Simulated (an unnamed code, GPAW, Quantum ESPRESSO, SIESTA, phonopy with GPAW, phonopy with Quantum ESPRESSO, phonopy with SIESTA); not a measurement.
## BP (F-43m): modes at Γ in several programs

Is this structure of BP (F-43m) stable at the zone centre, and do the programs agree?

Calculated with the unnamed code; DFT PBE, scalar-relativistic, plane waves, PAW (first level).

## 1. The structure

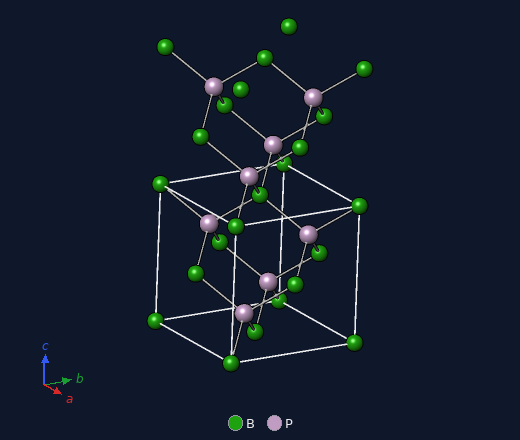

The cell as given, slightly off an axis (boron green, phosphorus pink). 1×1×2 cells are drawn. This picture shows the conventional cell, with its axes. Bonds to atoms that aren't drawn are left out. Some periodic images of atoms are drawn too.

## 2. A first look

A cheap run with smearing and empty bands tells whether the crystal has a gap, which sets the smearing width and the k meshes later on.

Input file input.yaml:

```yaml
crystal:
  lattice:
    - [0.0, 2.269, 2.269]
    - [2.269, 0.0, 2.269]
    - [2.269, 2.269, 0.0]
  atoms:
    - { symbol: B, position: [0.0, 0.0, 0.0] }
    - { symbol: P, position: [0.25, 0.25, 0.25] }
kpoints:
  mp_grid: { grid: [6, 6, 6] }
hamiltonian:
  xc: pbe
scf:
  occupations: { method: gaussian, width: 0.1 }
output:
  forces: true
  stress: true
  eigenvalues: true
```

Launch:

```console
$ dft run input.yaml --threads 2 --pin off --max-ram 5120MiB --backend cpu --events-out ev --progress --plain --runs-dir out
```

Numbers of over 12 decimals in the logs are rounded to 6 here.

The log of the run:

```text
Engine: dft, aarch64-unknown-linux-gnu
Pseudopotentials: kind: paw
Pseudopotential: B, paw, valence charge 3, recommended cutoff 420 eV (normal), B.paw
Pseudopotential: P, paw, valence charge 5, recommended cutoff 420 eV (normal), P.paw
Functional definition: PBE
  parameter kappa = 0.804
  parameter beta = 0.066725
  exchange = pbe_x(kappa = kappa, mu = beta*pi^2/3)
  correlation = pbe_c(beta = beta)
Crystal: 2 atoms, lattice volume = 23.363 Å³
Basis set: ecut = 420 eV, 459 PW (Γ), exchange–correlation on 48×48×48 points (8 copies of the dense FFT grid, shifted against one another)
Bands: 8, of which v1, the nominal top of the filled ones, is band 4 counted from 1 (3 counted from 0)
Symmetry: 24 space group operations
Space group: F-43m (ITA 216), of the structure as read, at distance tolerance 2.9e-5 Å
k-points: 16 of 216 (time reversal used)
Non-local potential: B, projectors of the file, l = 0: 2, l = 1: 2, l = 2: 1
[...]
E_aug_tail   = 0.000001  (compensation charges beyond the density's cutoff)
  E_ewald      = -285.491518
  E_smearing   = -0.000000  (= −TS)
  E_closure    = -0.000000  (closes the sum)
  Σ components = -912.429379   (vs F -912.429379, Δ=0.00e0)
--- Forces (eV/Å), atoms counted from 1 ---
  atom   1  B      0.00000000    -0.00000000     0.00000000
  atom   2  P     -0.00000000     0.00000000     0.00000000
  max |Σ_I F_I| component: 3.33e-16 eV/Å
--- Stress (GPa, compression-positive) ---
        1.259042      -0.000000      -0.000000
       -0.000000       1.259042       0.000000
       -0.000000       0.000000       1.259042
  P = ⅓ Tr σ = 1.2590 GPa (12.590 kbar)
--- Band table (eV; the first three rows and the last of 16) ---
  k-point 0: bands = ["-6.1884", "9.2705", "9.2705", "9.2705", "12.6718", "12.6718", "12.6718", "16.6423"]
  k-point 1: bands = ["-5.6909", "6.4355", "8.6061", "8.6061", "13.2874", "13.5739", "13.5739", "17.9293"]
  k-point 2: bands = ["-4.2742", "2.5402", "7.8028", "7.8028", "13.1631", "14.1222", "14.1222", "19.3725"]
  k-point 15: bands = ["-1.1349", "1.0464", "3.9712", "4.0952", "13.0960", "13.7147", "18.3675", "19.0322"]
[key lines of the parts left out:]
SCF converged after 7 iterations
Free energy (F): -912.429379 eV
Fermi energy:    9.937010 eV
```

It took 0.43 s on 2 threads of Arm Neoverse V1, shared host; peak memory 0.24 GiB; 0.72 s of CPU time.

Numbers from this step:

```yaml
pressure: 1.259 GPa
gap_on_the_k_mesh: 1.333 eV
volume_per_atom: 11.68 Å³
```

A gap of 1.3 eV opens on this mesh, so the crystal is taken as an insulator; the start stands at 1.3 GPa.

## 3. Relaxing the cell and atoms

Harmonic phonons need atoms free of forces, and the cell at zero pressure is wanted, so the reference level first brings cell and atoms to rest.

input.yaml, the sections that differ from step 2:

```yaml
kpoints:
  mp_grid: { grid: [8, 8, 8] }
scf:
  occupations: { method: gaussian, width: 0.02 }
relax:
  adjacent_minimum: "off"
  f_tol: 0.005
  max_steps: 80
  cell: { stress_tol: 0.05 }
# crystal, hamiltonian, output: as in step 2
```

The log of the run:

```text
[...]
Crystal: 2 atoms, lattice volume = 23.363 Å³
Basis set: ecut = 420 eV, 459 PW (Γ), exchange–correlation on 48×48×48 points (8 copies of the dense FFT grid, shifted against one another)
Bands: 8, of which v1, the nominal top of the filled ones, is band 4 counted from 1 (3 counted from 0)
Symmetry: 24 space group operations
[...]
k-points: 29 of 512 (time reversal used)
[...]
SCF iter   1: F=—  HF=-912.444486 eV  |F-HF|=—  |Δ(HF+E_count)|=         —  Δρ=1.54e-3  dr2=4.88e-4  ethr=1.77e-3  ⟨swp⟩=6.2  Hψ=2168  notcnv=0
[...]
SCF iter   6: F=-912.444578 eV  HF=-912.444578 eV  |F-HF|=3.86e-8  |Δ(HF+E_count)|=   1.57e-7  Δρ=1.34e-5  dr2=5.34e-8  ethr=1.25e-9  ⟨swp⟩=3.9  Hψ=1260  notcnv=0
SCF 1 converged in 6 iterations: F = -912.444578 eV  dr2 = 5.34e-8
[...]
relax step   1: F+E_penalty+E_count = -912.44457806 eV  Δ(F+E_penalty+E_count) = +0.000e0 eV  max|allowed force component| = 3.608e-16 eV/Å  Δτ_max = 0.0000 Å  P = +1.148 GPa  Ω = 23.363 Å³  (6 SCF iters, dr2 threshold 1.00e-7 eV, accepted)
[...]
relax step   2: F+E_penalty+E_count = -912.44496792 eV  Δ(F+E_penalty+E_count) = -3.899e-4 eV  max|allowed force component| = 1.064e-16 eV/Å  Δτ_max = 0.0000 Å  P = +0.507 GPa  Ω = 23.453 Å³  energy of the carried Pulay correction = -7.361e-5 eV  (4 SCF iters, dr2 threshold 2.00e-7 eV, accepted)
[...]
relax step   4: F+E_penalty+E_count = -912.44513764 eV  Δ(F+E_penalty+E_count) = -1.133e-4 eV  max|allowed force component| = 9.714e-17 eV/Å  Δτ_max = 0.0000 Å  P = +0.014 GPa  Ω = 23.525 Å³  stress off target by 1.44e-2 GPa  SCF on the basis re-selected at this cell (its energy is not comparable with the rows above)  (5 SCF iters)
basis re-selected at this cell: Δ(F+E_penalty+E_count) = -1.133e-4 eV, ΔP = +0.008 GPa vs the last step (what re-selecting the basis moved, of the pressure what is left beyond the Pulay correction that the steps carried, after the strain that the cell walked since its last selection, with what the two solves' SCF thresholds leave and, on support functions, any second-order correction that the steps lacked; it is no m [...]
SCF converged after 5 iterations
Free energy (F): -912.445138 eV
[...]
Internal energy: -912.445138 eV  (E = F + TS)
E sigma→0 (E₀):  -912.445138 eV
Fermi energy:    9.811931 eV
[...]
--- Stress (GPa, compression-positive) ---
        0.014373       0.000000       0.000000
       -0.000000       0.014373       0.000000
        0.000000       0.000000       0.014373
  P = ⅓ Tr σ = 0.0144 GPa (0.144 kbar)
--- Band table (eV; the first three rows and the last of 29) ---
[...]
--- Relaxed structure (3 steps of the walk, 3 accepted, 1 SCFs on fresh bases) ---
  F+E_penalty+E_count = -912.44513764 eV   max|allowed force component| = 9.714e-17 eV/Å   (the final SCF, on the basis selected at the relaxed cell)
  cell:  # Å, volume = 23.5248 Å³
    - [0, 2.274219, 2.274219]
    - [2.274219, 0, 2.274219]
    - [2.274219, 2.274219, 0]
  atoms:
    - { symbol: B, position: [0, 0, 0] }
    - { symbol: P, position: [0.25, 0.25, 0.25] }
```

It took 2.4 s on 2 threads; peak memory 0.27 GiB.

Relaxation path:

```csv
step,energy less that of the first step (eV),largest force component (eV/Å),pressure (GPa),volume (Å³)
1,0.0000,0.0000,1.15,23.36
2,-0.0004,0.0000,0.51,23.45
3,-0.0004,0.0000,0.01,23.52
4*,-0.0006,0.0000,0.01,23.52
```

Relaxation steps marked * repeat the geometry before them on a plane-wave basis chosen anew for their cell, so energy and pressure can jump there.

The run keeps the 24 symmetry operations that it works with, so distortions that break them were not tested.

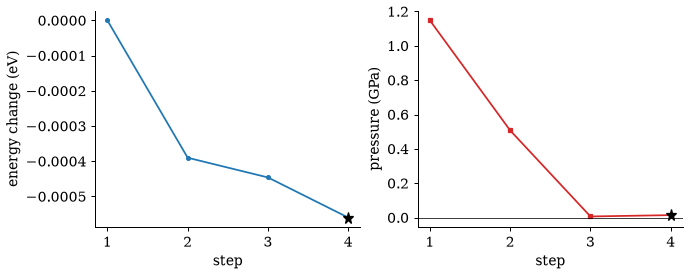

Energy and pressure along the relaxation. Stars mark steps on a basis chosen anew.

```csv
"conventional cell, symmetrised",before,after,change
a (Å),4.538,4.548,+0.2 %
b (Å),4.538,4.548,+0.2 %
c (Å),4.538,4.548,+0.2 %
volume (Å³/atom),11.68,11.76,+0.7 %
```

The relaxed structure:

```xyz
2
Lattice="0.0000 2.2742 2.2742 2.2742 0.0000 2.2742 2.2742 2.2742 0.0000" Properties=species:S:1:pos:R:3 pbc="T T T"
B     0.0000    0.0000    0.0000
P     1.1371    1.1371    1.1371
```

Worked out from the results:

* pressure: 0.01437 GPa
* gap on the k-mesh: 1.281 eV
* volume per atom: 11.76 Å³

## 4. Tight relaxation

Linear response wants forces and stress near zero, so the relaxation is tightened. Mesh or smearing change with it, which can move the cell a little.

input.yaml, the sections that differ from step 3:

```yaml
crystal:
  lattice:
    - [0.0, 2.2742185956, 2.2742185956]
    - [2.2742185956, 0.0, 2.2742185956]
    - [2.2742185956, 2.2742185956, 0.0]
  atoms:
    - { symbol: B, position: [0.0, 0.0, 0.0] }
    - { symbol: P, position: [0.25, 0.25, 0.25] }
scf:
  occupations: { method: fixed }
relax:
  adjacent_minimum: "off"
  f_tol: 0.001
  max_steps: 60
  cell: { stress_tol: 0.01 }
# kpoints, hamiltonian, output: as in step 3
```

The log of the run:

```text
[...]
Crystal: 2 atoms, lattice volume = 23.525 Å³
Basis set: ecut = 420 eV, 459 PW (Γ), exchange–correlation on 48×48×48 points (8 copies of the dense FFT grid, shifted against one another)
Bands: 8, of which v1, the nominal top of the filled ones, is band 4 counted from 1 (3 counted from 0)
Symmetry: 24 space group operations
[...]
k-points: 29 of 512 (time reversal used)
[...]
SCF iter   1: F=—  HF=-912.445050 eV  |F-HF|=—  |Δ(HF+E_count)|=         —  Δρ=1.53e-3  dr2=4.97e-4  ethr=1.77e-3  ⟨swp⟩=5.0  Hψ=1692  notcnv=0  defer=53
[...]
SCF iter   6: F=-912.445138 eV  HF=-912.445138 eV  |F-HF|=4.50e-8  |Δ(HF+E_count)|=   1.87e-7  Δρ=1.43e-5  dr2=6.20e-8  ethr=1.25e-9  ⟨swp⟩=7.8  Hψ=1581  notcnv=0
SCF 1 converged in 6 iterations: F = -912.445138 eV  dr2 = 6.20e-8
[...]
relax step   1: F+E_penalty+E_count = -912.44513761 eV  Δ(F+E_penalty+E_count) = +0.000e0 eV  max|allowed force component| = 3.701e-16 eV/Å  Δτ_max = 0.0000 Å  P = +0.016 GPa  Ω = 23.525 Å³  (6 SCF iters, dr2 threshold 1.00e-7 eV, accepted)
[...]
relax step   2: F+E_penalty+E_count = -912.44513666 eV  Δ(F+E_penalty+E_count) = +9.512e-7 eV  max|allowed force component| = 1.342e-16 eV/Å  Δτ_max = 0.0000 Å  P = +0.005 GPa  Ω = 23.526 Å³  energy of the carried Pulay correction = -1.056e-6 eV  (3 SCF iters, dr2 threshold 6.45e-10 eV, accepted)
[...]
relax step   3: F+E_penalty+E_count = -912.44513666 eV  Δ(F+E_penalty+E_count) = -4.070e-11 eV  max|allowed force component| = 9.714e-17 eV/Å  Δτ_max = 0.0000 Å  P = +0.005 GPa  Ω = 23.526 Å³  stress off target by 5.49e-3 GPa  SCF on the basis re-selected at this cell (its energy is not comparable with the rows above)  (7 SCF iters)
[...]
SCF converged after 7 iterations
Free energy (F): -912.445137 eV
[...]
Internal energy: -912.445137 eV  (E = F + TS)
E sigma→0 (E₀):  -912.445137 eV
Fermi energy:    9.170568 eV
[...]
--- Stress (GPa, compression-positive) ---
        0.005486      -0.000000      -0.000000
       -0.000000       0.005486       0.000000
       -0.000000       0.000000       0.005486
  P = ⅓ Tr σ = 0.0055 GPa (0.055 kbar)
--- Band table (eV; the first three rows and the last of 29) ---
[...]
--- Relaxed structure (2 steps of the walk, 2 accepted, 1 SCFs on fresh bases) ---
[...]
cell:  # Å, volume = 23.5261 Å³
    - [0, 2.274260, 2.274260]
    - [2.274260, 0, 2.274260]
    - [2.274260, 2.274260, 0]
  atoms:
    - { symbol: B, position: [0, 0, 0] }
    - { symbol: P, position: [0.25, 0.25, 0.25] }
```

Run time: 1.8 s. Hardware: 2 threads; peak memory 0.27 GiB; 3.2 s of CPU time.

Little changed from the start: no atom moved by 0.005 Å and no cell edge by 0.1 %.

Numbers from this step:

```
pressure          : 0.005486 GPa
gap on the k-mesh : 1.282 eV
```

The pressure is down to 0.005 GPa, small enough for phonons.

## 5. Reference phonons by linear response

Linear response needs no supercell and no finite shift, so it serves as the reference. The response to a field is asked too, for the Born charges and infrared strengths.

input.yaml, the sections that differ from step 4:

```yaml
crystal:
  lattice:
    - [0.0, 2.2742601644, 2.2742601644]
    - [2.2742601644, 0.0, 2.2742601644]
    - [2.2742601644, 2.2742601644, 0.0]
  atoms:
    - { symbol: B, position: [0.0, 0.0, 0.0] }
    - { symbol: P, position: [0.25, 0.25, 0.25] }
output:
  eigenvalues: true
phonons:
  method: dfpt
  dielectric: true
  rigid_motions: translations
# kpoints, hamiltonian, scf: as in step 4
# relax: removed
```

The log of the run:

```text
[...]
Crystal: 2 atoms, lattice volume = 23.526 Å³
Basis set: ecut = 420 eV, 459 PW (Γ), exchange–correlation on 48×48×48 points (8 copies of the dense FFT grid, shifted against one another)
Bands: 8, of which v1, the nominal top of the filled ones, is band 4 counted from 1 (3 counted from 0)
Symmetry: 24 space group operations
k-points: 95 of 512 (irreducible under 4 space group operations, time reversal used)
[...]
SCF iter   1: F=—  HF=-912.445055 eV  |F-HF|=—  |Δ(HF+E_count)|=         —  Δρ=1.53e-3  dr2=5.00e-4  ethr=1.77e-3  ⟨swp⟩=5.0  Hψ=5545  notcnv=0  defer=180
[...]
SCF iter   8: F=-912.445137 eV  HF=-912.445137 eV  |F-HF|=3.87e-12  |Δ(HF+E_count)|=  5.08e-10  Δρ=1.38e-7  dr2=5.49e-12  ethr=1.25e-12  ⟨swp⟩=9.4  Hψ=5789  notcnv=0
SCF 1 converged in 8 iterations: F = -912.445137 eV  dr2 = 5.49e-12
[...]
DFPT response loops at Γ: preconditioner auto → none (the input reference at scf.mixing.eps_inf says where Resta's filter doesn't serve); β = 0.50; Broyden in place of MSR1
── the response to a field inside a basis, on 8×8×8 k-points: an SCF that follows is theirs, and a resumed run solves both again ──
Bands: 5, of which v1, the nominal top of the filled ones, is band 4 counted from 1 (3 counted from 0)
k-points: 60 of 512 (irreducible under 6 space group operations, time reversal used)
[...]
Eigensolver: Dense (60 Hₖ)
SCF iter   1: F=—  HF=-912.447715 eV  |F-HF|=—  |Δ(HF+E_count)|=         —  Δρ=1.51e-4  dr2=1.47e-6  ethr=1.00e-1
[...]
SCF iter   3: F=-912.447718 eV  HF=-912.447718 eV  |F-HF|=4.96e-9  |Δ(HF+E_count)|=   6.43e-7  Δρ=7.79e-6  dr2=3.76e-9  ethr=3.53e-9
SCF 1 converged in 3 iterations: F = -912.447718 eV  dr2 = 3.76e-9
[...]
WARN: field response: ε∞ stands inside a basis, on 8×8×8 points; the force constants stand on the 8×8×8 k-mesh, whose period is 12.09 times the interband length at k = (0.0000, 0.0000, 0.0000), direct gap 3.393 eV, under 14: take them and everything formed from them as unconverged, and compare with a denser kpoints.mp_grid
SCF converged after 8 iterations
Free energy (F): -912.445137 eV
[...]
Internal energy: -912.445137 eV  (E = F + TS)
E sigma→0 (E₀):  -912.445137 eV
Fermi energy:    9.170567 eV
[...]
--- Band table (eV; the first three rows and the last of 95) ---
[...]
--- Phonons (Γ-DFPT): 2 representative perturbations + reference, on 95 of 512 k-points (Σ response iterations 6) ---
  k mesh reduced under 4 symmetry operations, with k and −k counted as one. Each operation leaves every solved perturbation unchanged. A smaller set is not considered because the run solves the response to a homogeneous field
  ASR residual: 4.651e-5 → 0.000e0 eV/Å²; symmetrization residual: 1.527e-7 eV/Å²
  ASR residual per site (eV/Å²): 3.24e-5 4.65e-5
  Γ frequencies (cm⁻¹): 0.00 0.00 0.00 799.80 799.80 799.80
  ε∞ (high-frequency dielectric tensor):
        9.157584     0.000000    -0.000000
        0.000000     9.157584     0.000000
       -0.000000     0.000000     9.157584
  ε⁰ (static dielectric tensor: ions relaxed, cell fixed):
        9.256113     0.000000    -0.000000
        0.000000     9.256113     0.000000
       -0.000000     0.000000     9.256113
  ε⁰ − ε∞ (ionic part):
        0.098529     0.000000     0.000000
        0.000000     0.098529     0.000000
        0.000000     0.000000     0.098529
  softest optical mode at Γ: 799.80 cm⁻¹; the repairs (sum rule, projections) moved no ω² at Γ by more than (0.92 cm⁻¹)²
  Born effective charges Z* (e; rows j = field, columns β = displacement):
    site 0:
        -0.49140   -0.00000   -0.00000
         0.00000   -0.49140    0.00000
         0.00000   -0.00000   -0.49140
    site 1:
         0.49140    0.00000    0.00000
        -0.00000    0.49140   -0.00000
        -0.00000    0.00000    0.49140
  Z* charge neutrality: 1.356e-4 e pre-enforcement
  solved inside a basis spanned on kpoints, on 8×8×8 k-points, its susceptibility summed on 12×12×12: ε∞ is read to err by 3.0e-2, Z* by 5.5e-3 e (field_mesh: kpoints solves on kpoints); Z* is corrected for what the basis lacks
  optical modes at Γ without the LO–TO term, one row a degenerate level:
      ω (cm⁻¹)  modes    IR ((D/Å)²/amu)
        799.80      3             2.0856
  optical modes at Γ + LO–TO along q̂ = [1.0000, 0.0000, 0.0000]:
      ω (cm⁻¹)  modes    IR ((D/Å)²/amu)
        799.80      2             1.3904
        804.09      1             0.6952
  optical modes at Γ + LO–TO along q̂ = [0.0000, 1.0000, 0.0000]:
      ω (cm⁻¹)  modes    IR ((D/Å)²/amu)
        799.80      2             1.3904
        804.09      1             0.6952
  optical modes at Γ + LO–TO along q̂ = [0.0000, 0.0000, 1.0000]:
      ω (cm⁻¹)  modes    IR ((D/Å)²/amu)
        799.80      2             1.3904
        804.09      1             0.6952
```

Elapsed: 9.6 s, on 2 threads; peak memory 0.37 GiB; 18 s of CPU time.

Worked out from the results:

| Quantity | Value |
| --- | --- |
| sum-rule residual before enforcement | 4.65e-5 eV/Å² |
| miss of the charge sum rule | 1.36e-4 e |
| estimated error of the dielectric tensor | 0.02992 |
| estimated error of the Born charges | 0.005543 e |
| highest optical zone-centre mode (no LO-TO term) | 799.8 cm⁻¹ |
| lowest optical zone-centre mode | 799.8 cm⁻¹ |
| mean high-frequency dielectric constant | 9.158 |
| largest Born charge in size (third of the trace) | 0.4914 e |
| mean static dielectric constant | 9.256 |
| highest mode moved by the LO-TO term | 804.1 cm⁻¹ |

No LO-TO term; unit eigenvectors of the mass-weighted matrix. Modes at Γ, with each element's share of the kinetic energy:

```csv
mode,frequency (cm⁻¹),symmetry,B %,P %
1,0.0,T2,26,74
2,0.0,T2,26,74
3,0.0,T2,26,74
4,799.8,T2,74,26
5,799.8,T2,74,26
6,799.8,T2,74,26
```

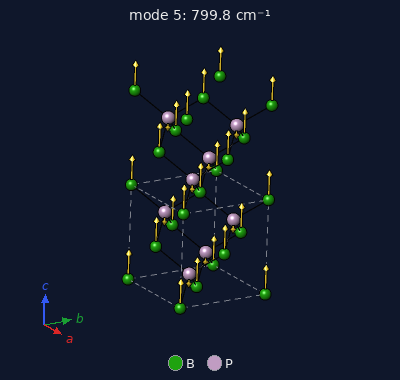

Displacement patterns of mode 5 at Γ; arrows are exaggerated. Bonds to atoms that aren't drawn are left out. 1×1×2 conventional cells are drawn. Some periodic images of atoms are drawn too.

Transverse modes. Lines of the infrared spectrum (strongest = 100):

```csv
position (cm⁻¹),label,"IR intensity ((D/Å)²/amu), degenerate modes summed, relative"
800,T2,100
```

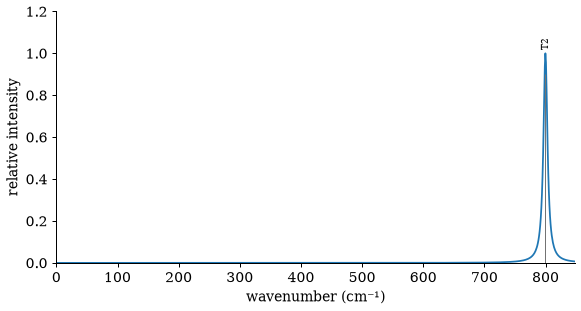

The infrared spectrum, broadened with Lorentzians of width 8 cm⁻¹; bars mark the lines.

The lowest optical mode at Γ lies at 800 cm⁻¹.

## 6. Relaxing the cell, GPAW PBE

A level has its own equilibrium cell, which is sought here; levels that aren't relaxed below take the first one's cell. Plane waves don't move with the atoms and converge with the cutoff; the PAW setups add fixed atomic parts.

This step: DFT PBE, scalar-relativistic, plane waves, GPAW PAW setups (GPAW 26.7.0).

Input file relax.py:

```python
import os
import numpy as np
from ase.io import read, write
from gpaw import GPAW, PW, FermiDirac
from ase.constraints import FixSymmetry
from ase.optimize import BFGS
from ase.filters import FrechetCellFilter

def calculator(label):
    return GPAW(mode=PW(850), xc='PBE', kpts={'size': (8, 8, 8), 'gamma': True}, occupations=FermiDirac(0.01),
                convergence={'forces': 1e-4, 'density': 1e-7}, maxiter=200, txt=label + '.txt')

atoms = read('POSCAR')
atoms.set_constraint(FixSymmetry(atoms, symprec=1e-3))
atoms.calc = calculator('relax')
opt = BFGS(FrechetCellFilter(atoms), trajectory='relax.traj')
if not opt.run(fmax=0.002, steps=80):
    raise RuntimeError('relaxation not converged')
print('cell', atoms.cell.cellpar().round(4), 'volume per atom', round(atoms.get_volume() / len(atoms), 4))
```

Input file POSCAR:

```
B  P 
 1.0000000000000000
    -0.0000000000000000    2.2742601644156069    2.2742601644156069
     2.2742601644156069    0.0000000000000000    2.2742601644156069
     2.2742601644156069    2.2742601644156069    0.0000000000000000
 B   P  
   1   1
Direct
 -0.0000000000000000  0.0000000000000000  0.0000000000000000
  0.2500000000000000  0.2500000000000000  0.2500000000000000
```

Launch:

```console
$ mpirun -n 2 gpaw python relax.py
```

The log of the run:

```text
[clock times left out]
Step          Energy          fmax
BFGS:    0      -12.895303        0.018861
BFGS:    1      -12.895321        0.014019
BFGS:    2      -12.895341        0.000011
cell [ 3.218  3.218  3.218 60.    60.    60.   ] volume per atom 11.7816
cell [ 3.218  3.218  3.218 60.    60.    60.   ] volume per atom 11.7816
```

Little changed from the start: no atom moved by 0.005 Å and no cell edge by 0.1 %.

Worked out from the results:

```
volume per atom : 11.78 Å³
```

Its volume is 0.2 % above that of the first level. The cutoff is raised for this step, since the stress converges more slowly than the forces and a low one would shrink the cell.

[end of part 1 of 2]

[Host names and launcher messages were left out of these logs when they were recorded.]

[Logs are printed without paths, hosts, clocks, repeated set-up lines and the standing remarks that a program may print on its own settings, such as how far it seeks lower states.]

[Hosts, paths, dates, database ids (printed as entryN), source tags and the programs' standing remarks are cut or masked in the printed files.]

[This study's Quantum ESPRESSO runs used version 7.5.]
